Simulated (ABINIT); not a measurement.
# Beyond one shot: WO3 (Pm-3m), part 3 of 3

How far does self-consistency move the gap of WO3 (Pm-3m)?

ABINIT 10.8.3; LDA and many-body steps on it, plane waves. Known limits of the many-body steps: not at the basis limit; no spin-orbit coupling; coarse k mesh.

So far. Step 10 (evGW, cycle 1): Against G0W0 in ABINIT (4×4×4 mesh, 52 bands, screening to 106.1 eV, Godby-Needs plasmon pole), the gap moves by +0.484 eV. Step 13 (evGW, cycle 2): Against the cycle before, the gap moves by +0.059 eV.

## 14. Screening, 4×4×4 mesh, 52 bands, screening to 106.1 eV

This step: RPA screening on LDA, plane waves, norm-conserving pseudopotentials.

run.abi

```
acell 3*1.0 Angstrom
rprim 
  3.806204750000 0.000000000000 0.000000000000
  0.000000000000 3.806204750000 0.000000000000
  0.000000000000 0.000000000000 3.806204750000
ntypat 2
znucl 74 8
natom 4
typat 1 2 2 2
xred 
  0.000000000000 0.000000000000 0.000000000000
  0.000000000000 0.000000000000 0.500000000000
  0.000000000000 0.500000000000 0.000000000000
  0.500000000000 0.000000000000 0.000000000000
pp_dirpath "pseudos"
pseudos "W.upf, O.upf"
ecut 36
ngkpt 4 4 4
nshiftk 1
shiftk 0 0 0
kptopt 1
chksymbreak 0
istwfk *1
occopt 1
irdwfk 1
optdriver 3
nband 52
ecuteps 3.9
inclvkb 2
awtr 1
symchi 1
gwcalctyp 10
mbpt_sciss 1.862 eV
nqptdm 1
qptdm 
  0 0 0
indata_prefix "in"
outdata_prefix "out"
tmpdata_prefix "tmp"
```

On the command line:

```
$ OMP_NUM_THREADS=1 mpirun -n 8 abinit run.abi > log
```

Numbers of over 12 decimals in the logs are rounded to 6 here.

What it wrote:

```text
.Version 10.8.3 of ABINIT. v10.8.2 released Aug 2026.

 Symmetries : space group Pm -3 m (#221); Bravais cP (primitive cubic)
[... echo of the input left out ...]
== DATASET  1 ==================================================================
-   mpi_nproc: 8, omp_nthreads: 1 (-1 if OMP is not activated)

--- !DatasetInfo
iteration_state: {dtset: 1, }
dimensions: {natom: 4, nkpt: 10, mband: 52, nsppol: 1, nspinor: 1, nspden: 1, mpw: 3887, }
cutoff_energies: {ecut:  36.0, pawecutdg:  -1.0, }
[...]
[... chi0 elements left out ...]
 For q-point:  0.000010 0.000020 0.000030
  dielectric constant =   9.8048
  dielectric constant without local fields =  10.0673

  Average fulfillment of the sum rule on Im[epsilon] for q-point    1 :     46.52  [%]
[... wings left out ...]
== END DATASET(S) ==============================================================
================================================================================

 -outvars: echo values of variables after computation  --------
           etotal      0.0000000000E+00
            nband          52
             nkpt          10
          spgroup         221
 [... the other variables as echoed above ...]

 Calculation completed.
```

The job ended after 7.3 s (8 MPI ranks of Arm Neoverse N1, shared host; peak memory 1.2 GiB).

Numbers from this step:

```
ε∞ with local fields, on this mesh, along the program's q direction : 9.805
the same without local fields                                       : 10.07
plasma frequency                                                    : 28.29 eV
plane waves in the screening matrix                                 : 147
```

This screening uses the functional's bands under a rigid shift, the mean opening of the cycle before.

## 15. Screening, 4×4×4 mesh, 52 bands, screening to 106.1 eV

This step: RPA screening on LDA from quasiparticle energies, plane waves, norm-conserving pseudopotentials.

Edit run.abi of step 14 so:

```diff
@@ -31,7 +31,15 @@
 symchi 1
+irdqps 1
 gwcalctyp 10
-mbpt_sciss 1.862 eV
-nqptdm 1
+nqptdm 9
 qptdm 
-  0 0 0
+  0.2500000000 0.0000000000 0.0000000000
+  0.5000000000 0.0000000000 0.0000000000
+  0.2500000000 0.2500000000 0.0000000000
+  0.5000000000 0.2500000000 0.0000000000
+  0.5000000000 0.5000000000 0.0000000000
+  0.2500000000 0.2500000000 0.2500000000
+  0.5000000000 0.2500000000 0.2500000000
+  0.5000000000 0.5000000000 0.2500000000
+  0.5000000000 0.5000000000 0.5000000000
 indata_prefix "in"
```

mrgscr.stdin

```
2
merged
q0_SCR
out_SCR
1
```

On the command line:

```
$ OMP_NUM_THREADS=1 mpirun -n 8 abinit run.abi > log; mrgscr < mrgscr.stdin
```

What it wrote:

```text
.Version 10.8.3 of ABINIT. v10.8.2 released Aug 2026.

 Symmetries : space group Pm -3 m (#221); Bravais cP (primitive cubic)
[... echo of the input left out ...]
== DATASET  1 ==================================================================
-   mpi_nproc: 8, omp_nthreads: 1 (-1 if OMP is not activated)

--- !DatasetInfo
iteration_state: {dtset: 1, }
dimensions: {natom: 4, nkpt: 10, mband: 52, nsppol: 1, nspinor: 1, nspden: 1, mpw: 3887, }
cutoff_energies: {ecut:  36.0, pawecutdg:  -1.0, }
[...]
q-point number  1        q = ( 0.250000, 0.000000, 0.000000) [r.l.u.]
--------------------------------------------------------------------------------
[... chi0 elements left out ...]
  Average fulfillment of the sum rule on Im[epsilon] for q-point    2 :     71.90  [%]

--------------------------------------------------------------------------------
  q-point number  2        q = ( 0.500000, 0.000000, 0.000000) [r.l.u.]
--------------------------------------------------------------------------------
[... chi0 elements left out ...]
  Average fulfillment of the sum rule on Im[epsilon] for q-point    3 :     61.00  [%]

 [... 7 further q-points ...]
```

Elapsed: 14 s, on 8 MPI ranks; peak memory 1.1 GiB.

This step gave:

| Property | Result |
| --- | --- |
| plasma frequency | 28.29 eV |
| plane waves in the screening matrix | 147 |

This screening reads the quasiparticle levels of the cycle before.

## 16. evGW, cycle 3

This step: evGW on LDA, plane waves, norm-conserving pseudopotentials.

Edit run.abi of step 15 so:

```diff
@@ -25,12 +25,10 @@
 irdwfk 1
-optdriver 3
+optdriver 4
 nband 52
-ecuteps 3.9
-inclvkb 2
-awtr 1
-symchi 1
-irdqps 1
 gwcalctyp 10
-nqptdm 9
-qptdm 
+ecutsigx 36
+symsigma 1
+nkptgw 10
+kptgw 
+  0.0000000000 0.0000000000 0.0000000000
   0.2500000000 0.0000000000 0.0000000000
@@ -44,2 +42,17 @@
   0.5000000000 0.5000000000 0.5000000000
+bdgw 
+  8 25
+  8 25
+  8 25
+  8 25
+  8 25
+  8 25
+  8 25
+  8 25
+  8 25
+  8 25
+ecuteps 3.9
+irdscr 1
+ppmodel 1
+irdqps 1
 indata_prefix "in"
```

On the command line:

```
$ OMP_NUM_THREADS=1 mpirun -n 8 abinit run.abi > log
```

What it wrote:

```text
.Version 10.8.3 of ABINIT. v10.8.2 released Aug 2026.

 Symmetries : space group Pm -3 m (#221); Bravais cP (primitive cubic)
[... echo of the input left out ...]
== DATASET  1 ==================================================================
-   mpi_nproc: 8, omp_nthreads: 1 (-1 if OMP is not activated)

--- !DatasetInfo
iteration_state: {dtset: 1, }
dimensions: {natom: 4, nkpt: 10, mband: 52, nsppol: 1, nspinor: 1, nspden: 1, mpw: 3887, }
cutoff_energies: {ecut:  36.0, pawecutdg:  -1.0, }
[...]
.  kptgw no:  3; Maximum DeltaE = (   0.002   0.000) for band index: 17
[...]
.  kptgw no:  9; Maximum DeltaE = (   0.003   0.001) for band index: 17
.  kptgw no: 10; Maximum DeltaE = (  -0.002   0.001) for band index:  1

== END DATASET(S) ==============================================================
================================================================================

 -outvars: echo values of variables after computation  --------
           etotal      0.0000000000E+00
            nband          52
             nkpt          10
          spgroup         221
 [... the other variables as echoed above ...]

 Calculation completed.
```

It took 76 s on 8 MPI ranks; peak memory 2.7 GiB.

Numbers from this step:

- quasiparticle gap on the mesh: 2.174 eV
- gap of the density functional on the mesh: 0.5374 eV
- k of the valence top: 0.5, 0.5, 0.5
- k of the conduction bottom: 0, 0, 0
- least direct quasiparticle gap on the computed points: 3.334 eV

Against the cycle before, the gap moves by +0.009 eV.

## 17. Side by side

Times are wall times on 8 MPI ranks of Arm Neoverse N1, shared host, good to a factor of about two. A run's time includes the screening step that it read.

| run | mesh | bands | screening cutoff (eV) | DFT gap (eV) | gap on the mesh (eV) | direct (eV) | ε∞ used | time |
| --- | --- | --- | --- | --- | --- | --- | --- | --- |
| G0W0 | 4×4×4 | 52 | 106.1 | 0.537 | 1.622 | 2.765 | 16.55 | 24 s |
| evGW0, cycle 1 | 4×4×4 | 52 | 106.1 | 0.537 | 1.845 | 3.020 | 16.55 | 93 s |
| evGW0, cycle 2 | 4×4×4 | 52 | 106.1 | 0.537 | 1.755 | 2.915 | 16.55 | 94 s |
| evGW0, cycle 3 | 4×4×4 | 52 | 106.1 | 0.537 | 1.755 | 2.919 | 16.55 | 94 s |
| evGW, cycle 1 | 4×4×4 | 52 | 106.1 | 0.537 | 2.106 | 3.265 | 10.76 | 98 s |
| evGW, cycle 2 | 4×4×4 | 52 | 106.1 | 0.537 | 2.165 | 3.325 | 9.92 | 1.7 min |
| evGW, cycle 3 | 4×4×4 | 52 | 106.1 | 0.537 | 2.174 | 3.334 | 9.80 | 97 s |

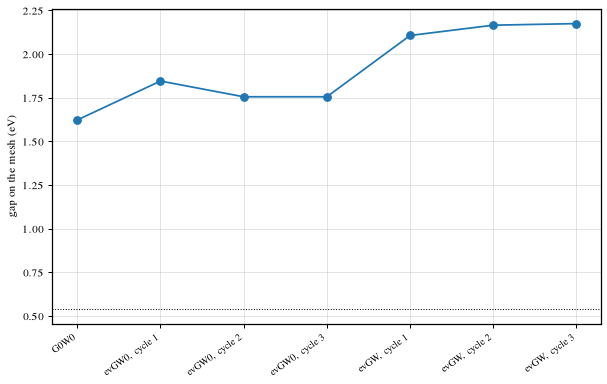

The gap through the cycles; the dotted line is the starting gap.

## 18. Outcome

```json
{"G0W0": "1.622 eV", "evGW0, cycle 1": "1.845 eV", "evGW0, cycle 2": "1.755 eV", "evGW0, cycle 3": "1.755 eV", "evGW, cycle 1": "2.106 eV", "evGW, cycle 2": "2.165 eV", "evGW, cycle 3": "2.174 eV", "known limits": "not at the basis limit; no spin-orbit coupling; coarse k mesh"}
```

What this shows: Only the bands that the input lists are updated; the others, empty or deep, keep the functional's energies or take a rigid shift. The evGW loop starts from the last levels of evGW0, so its cycles and time come on top of those. evGW0 ends at 1.75 eV, +0.13 eV from G0W0, after 3 cycles that took 3.8 min beside the first screening; the last moved the gap by 0.000 eV. evGW ends at 2.17 eV, +0.55 eV from G0W0, after 3 cycles that took 4.9 min beside the first screening; the last moved the gap by 0.009 eV. The first cycle of evGW0 takes the full correction, without the factor Z, so it overshoots the one-shot value. Bands and cutoff are finite, so the gap is not at the basis limit. The miss can reach some tenths of an eV and take either sign; the mesh is an error of its own. The 4×4×4 mesh is coarse for this cell, which bears on the long-range parts of exchange and screening. In the updated screening the q = 0 part is built from Kohn-Sham bands under a rigid shift, the other q from the quasiparticle levels. The many-body steps are scalar-relativistic: spin-orbit coupling is not in them.

[Paths, hosts, dates, memory and timing lines, banners, echoed tables and standing remarks are left out of the program output.]

[Logs are printed without paths, hosts, clocks, repeated set-up lines and the standing remarks that a program may print on its own settings, such as how far it seeks lower states.]

[Runs of the session that timed out or met a known fault of the program may be left out.]

[Hosts, paths, dates, database ids (printed as entryN), source tags and the programs' standing remarks are cut or masked in the printed files.]

[G0W0 gaps are taken among the corrected bands and points alone; a level outside them can change the order at an edge.]

[Where the unnamed code stands beside ABINIT at settings called matched, ABINIT's density can come from a denser mesh and the files from another edition; pairs whose starting gaps differed by over 0.03 eV were left out, so agreement reads better than it is.]
